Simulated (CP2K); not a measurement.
# Inner-shell spectrum of furan, part 2 of 2

Aim: the absorption lines of gas-phase furan (C K edge), atom by atom, and how they depend on functional, basis and the core-level correction. Measured (soft X-ray transmission XANES with attosecond high-harmonic source, reported in Non-Adiabatic Electronic and Vibrational Ring-Opening Dynamics resolved with Attosecond Core-Level Spectroscopy, arxiv:2209.04330, 2022): first C 1s → π* (here C1 (bonded to 2 C and H)) at 285.6 eV and second C 1s → π* (here C3 (bonded to C, O and H)) at 286.5 eV.

CP2K 2026.2; core excitations of furan by linear-response TDDFT with core-valence separation.

So far. Step 2 (Relaxing the start structure): The optimisation converged. Bond lengths (Å): C1–C2 1.435, C1–C5 1.366, C2–C3 1.366, C3–O4 1.377, O4–C5 1.376, C–H 1.083 to 1.084. Step 4 (GW2X correction, C K edge): Against PBEh(45%) in aug-cc-pVDZ, the leading lines move by +5.99 eV (C1, to 288.04) and +5.84 eV (C3, to 288.57).

### 5. Another functional, C K edge

Level of this step: core excitations by linear-response TDDFT with core-valence separation, all-electron GAPW, BHandHLYP (CP2K).

Changed: functional from PBEh(45%) to BHandHLYP.

Contents of run.inp:

```
&GLOBAL
  PROJECT mol
  RUN_TYPE ENERGY
  PRINT_LEVEL LOW
  PREFERRED_DIAG_LIBRARY SCALAPACK
&END GLOBAL
&FORCE_EVAL
  &DFT
    BASIS_SET_FILE_NAME EMSL_BASIS_SETS
    POTENTIAL_FILE_NAME POTENTIAL
    AUTO_BASIS RI_XAS MEDIUM
    CHARGE 0
    &MGRID
      CUTOFF 300
      REL_CUTOFF 50
      NGRIDS 5
    &END MGRID
    &QS
      METHOD GAPW
    &END QS
    &POISSON
      PERIODIC NONE
      PSOLVER WAVELET
    &END POISSON
    &SCF
      SCF_GUESS ATOMIC
      EPS_SCF 1.0E-07
      MAX_SCF 60
    &END SCF
    &XC
      &XC_FUNCTIONAL
        &HYB_GGA_XC_BHANDHLYP
        &END HYB_GGA_XC_BHANDHLYP
      &END XC_FUNCTIONAL
      &HF
        FRACTION 0.5
        &MEMORY
          MAX_MEMORY 3600
        &END MEMORY
      &END HF
    &END XC
    &XAS_TDP
      &DONOR_STATES
        DEFINE_EXCITED BY_INDEX
        ATOM_LIST 1 3
        STATE_TYPES 1s 1s
        N_SEARCH 5
        LOCALIZE
      &END DONOR_STATES
      TAMM_DANCOFF T
      N_EXCITED 30
      GRID C 150 200
      &KERNEL
        RI_REGION 3
        &XC_FUNCTIONAL
          &HYB_GGA_XC_BHANDHLYP
          &END HYB_GGA_XC_BHANDHLYP
        &END XC_FUNCTIONAL
        &EXACT_EXCHANGE
          FRACTION 0.5
        &END EXACT_EXCHANGE
      &END KERNEL
    &END XAS_TDP
    &LOCALIZE
    &END LOCALIZE
  &END DFT
  &SUBSYS
    &CELL
      ABC 13 13 13
      PERIODIC NONE
    &END CELL
    &TOPOLOGY
      &CENTER_COORDINATES
      &END CENTER_COORDINATES
    &END TOPOLOGY
    &COORD
      C     0.387210    0.947625   -0.115703
      C    -0.936440    0.396603   -0.166499
      C    -0.804735   -0.941404    0.072209
      O     0.518720   -1.267001    0.269054
      C     1.228647   -0.095018    0.148754
      H     0.672998    1.983501   -0.259139
      H    -1.862842    0.927641   -0.355498
      H    -1.503783   -1.766702    0.131172
      H     2.300224   -0.185246    0.275650
    &END COORD
    &KIND C
      BASIS_SET aug-cc-pVDZ
      POTENTIAL ALL
    &END KIND
    &KIND O
      BASIS_SET aug-cc-pVDZ
      POTENTIAL ALL
    &END KIND
    &KIND H
      BASIS_SET aug-cc-pVDZ
      POTENTIAL ALL
    &END KIND
  &END SUBSYS
&END FORCE_EVAL
```

Launch:

```
$ OMP_NUM_THREADS=2 cp2k.psmp -i run.inp -o run.out
```

Numbers of over 12 decimals in the logs are rounded to 6 here.

The log of the run:

```text
 [... SCF ...]
 Total energy:                                              -229.912405
 [...]
  # Start of calculations for donor state of type 1s for atom   1 of kind C
    The following localized MO(s) have been associated with the donor state(s)
    based on the overlap with the components of a minimal STO basis:
                                             Spin   MO index     overlap(sum)
                                                1          5          0.98155
[...]
Mulliken population analysis retricted to the associated MO(s) yields:
                                                  Spin  MO index     charge
                                                     1         2      0.986
    Calculations done:
    First singlet XAS excitation energy (eV):                284.832202
  !===========================================================================!
  !     End of TDDFPT driven X-rays absorption spectroscopy calculations      !
  !===========================================================================!
 ENERGY| Total FORCE_EVAL ( QS ) energy [hartree]           -229.912405
```

The job ended after 60 s (2 threads of Arm Neoverse V1, shared host; peak memory 1.6 GiB).

Against PBEh(45%) in aug-cc-pVDZ, the leading lines move by +2.08 eV (C1, to 284.13) and +2.10 eV (C3, to 284.83); the strength of C1's goes from 0.0463 to 0.0511.

### 6. Another basis, C K edge

Changed: basis from aug-cc-pVDZ to 6-311G**.

Contents of run.inp:

```
&GLOBAL
  PROJECT mol
  RUN_TYPE ENERGY
  PRINT_LEVEL LOW
  PREFERRED_DIAG_LIBRARY SCALAPACK
&END GLOBAL
&FORCE_EVAL
  &DFT
    BASIS_SET_FILE_NAME EMSL_BASIS_SETS
    POTENTIAL_FILE_NAME POTENTIAL
    AUTO_BASIS RI_XAS MEDIUM
    CHARGE 0
    &MGRID
      CUTOFF 300
      REL_CUTOFF 50
      NGRIDS 5
    &END MGRID
    &QS
      METHOD GAPW
    &END QS
    &POISSON
      PERIODIC NONE
      PSOLVER WAVELET
    &END POISSON
    &SCF
      SCF_GUESS ATOMIC
      EPS_SCF 1.0E-07
      MAX_SCF 60
    &END SCF
    &XC
      &XC_FUNCTIONAL
        &HYB_GGA_XC_PBEH
          _BETA 0.45
        &END HYB_GGA_XC_PBEH
      &END XC_FUNCTIONAL
      &HF
        FRACTION 0.45
        &MEMORY
          MAX_MEMORY 3600
        &END MEMORY
      &END HF
    &END XC
    &XAS_TDP
      &DONOR_STATES
        DEFINE_EXCITED BY_INDEX
        ATOM_LIST 1 3
        STATE_TYPES 1s 1s
        N_SEARCH 5
        LOCALIZE
      &END DONOR_STATES
      TAMM_DANCOFF T
      N_EXCITED 30
      GRID C 150 200
      &KERNEL
        RI_REGION 3
        &XC_FUNCTIONAL
          &HYB_GGA_XC_PBEH
            _BETA 0.45
          &END HYB_GGA_XC_PBEH
        &END XC_FUNCTIONAL
        &EXACT_EXCHANGE
          FRACTION 0.45
        &END EXACT_EXCHANGE
      &END KERNEL
    &END XAS_TDP
    &LOCALIZE
    &END LOCALIZE
  &END DFT
  &SUBSYS
    &CELL
      ABC 13 13 13
      PERIODIC NONE
    &END CELL
    &TOPOLOGY
      &CENTER_COORDINATES
      &END CENTER_COORDINATES
    &END TOPOLOGY
    &COORD
      C     0.387210    0.947625   -0.115703
      C    -0.936440    0.396603   -0.166499
      C    -0.804735   -0.941404    0.072209
      O     0.518720   -1.267001    0.269054
      C     1.228647   -0.095018    0.148754
      H     0.672998    1.983501   -0.259139
      H    -1.862842    0.927641   -0.355498
      H    -1.503783   -1.766702    0.131172
      H     2.300224   -0.185246    0.275650
    &END COORD
    &KIND C
      BASIS_SET 6-311G**
      POTENTIAL ALL
    &END KIND
    &KIND O
      BASIS_SET 6-311G**
      POTENTIAL ALL
    &END KIND
    &KIND H
      BASIS_SET 6-311G**
      POTENTIAL ALL
    &END KIND
  &END SUBSYS
&END FORCE_EVAL
```

The log of the run:

```text
 [... SCF ...]
 Total energy:                                              -229.823407
 [...]
  # Start of calculations for donor state of type 1s for atom   1 of kind C
    The following localized MO(s) have been associated with the donor state(s)
    based on the overlap with the components of a minimal STO basis:
                                             Spin   MO index     overlap(sum)
                                                1          5          0.99925
[...]
Mulliken population analysis retricted to the associated MO(s) yields:
                                                  Spin  MO index     charge
                                                     1         2      1.001
    Calculations done:
    First singlet XAS excitation energy (eV):                282.471427
  !===========================================================================!
  !     End of TDDFPT driven X-rays absorption spectroscopy calculations      !
  !===========================================================================!
 ENERGY| Total FORCE_EVAL ( QS ) energy [hartree]           -229.823407
```

Wall time 41 s (2 threads); peak memory 1.3 GiB; 65 s of CPU time.

Against PBEh(45%) in aug-cc-pVDZ, the leading lines move by -0.23 eV (C1, to 281.82) and -0.26 eV (C3, to 282.47); the strength of C1's goes from 0.0463 to 0.0483. The next line of C1 over the strength cut lies 2.38 eV higher, against 2.16.

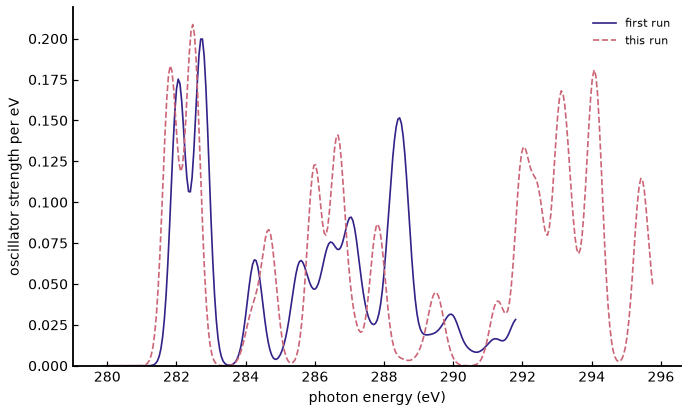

This run beside the first.

### 7. The C K edge level by level

```
           level  exact exchange (%)  C1 (eV)  C3 (eV)
       PBEh(45%)                  45   282.05   282.73
       BHandHLYP                  50   284.13   284.83
PBEh(45%) + GW2X                  45   288.04   288.57
```

Leading lines.

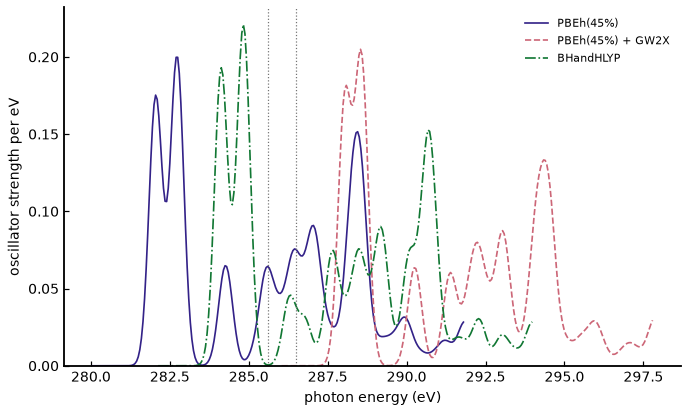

The spectrum at each level; dotted lines mark the measured values.

### 8. Against the measurement, C K edge

Computed minus measured (eV); the lines are matched by atom and order, which is our assignment:

```
              level  first C 1s → π* (here C1 (bonded to 2 C and H)), 285.6 eV  second C 1s → π* (here C3 (bonded to C, O and H)), 286.5 eV
          PBEh(45%)                                                      -3.55                                                        -3.77
          BHandHLYP                                                      -1.47                                                        -1.67
   PBEh(45%) + GW2X                                                      +2.44                                                        +2.07
PBEh(45%), 6-311G**                                                      -3.78                                                        -4.03
```

### 9. Summary of results

```json
{"C 1s ionisation energy, PBEh(45%) + GW2X": "C1 292.02 and C3 293.24 eV", "C K edge, leading lines, PBEh(45%) + GW2X": "C1 288.04 eV and C3 288.57 eV"}
```

**Reading.** Against the measurement, BHandHLYP comes nearest (1.57 eV off in the mean); the measured separation of 0.90 eV is given as 0.68, 0.70 and 0.53 eV by the levels in order. One molecule doesn't rank the functionals. At the C K edge the leading line of C1 moves from 282.1 eV (PBEh(45%)) to 284.1 eV (BHandHLYP); with GW2X it lies at 288.0 eV (PBEh(45%)). At PBEh(45%) + GW2X the leading lines run from C1 (bonded to 2 C and H) to C3 (bonded to C, O and H) over 0.53 eV. Lines are vertical, at one geometry, with no vibrational structure. GW2X ionisation energies and lines can be off by 1 to 2 eV either way, and a good line position may hide errors that cancel. These values hold no scalar relativity, about 0.1 eV for C 1s. Rydberg lines, and the discretised continuum above threshold, depend on the basis and the box.

[Banner, clock and machine lines of the logs are left out without a mark of their own.]

[Logs are printed without paths, hosts, clocks, repeated set-up lines and the standing remarks that a program may print on its own settings, such as how far it seeks lower states.]

[Hosts, paths, dates, database ids (printed as entryN), source tags and the programs' standing remarks are cut or masked in the printed files.]
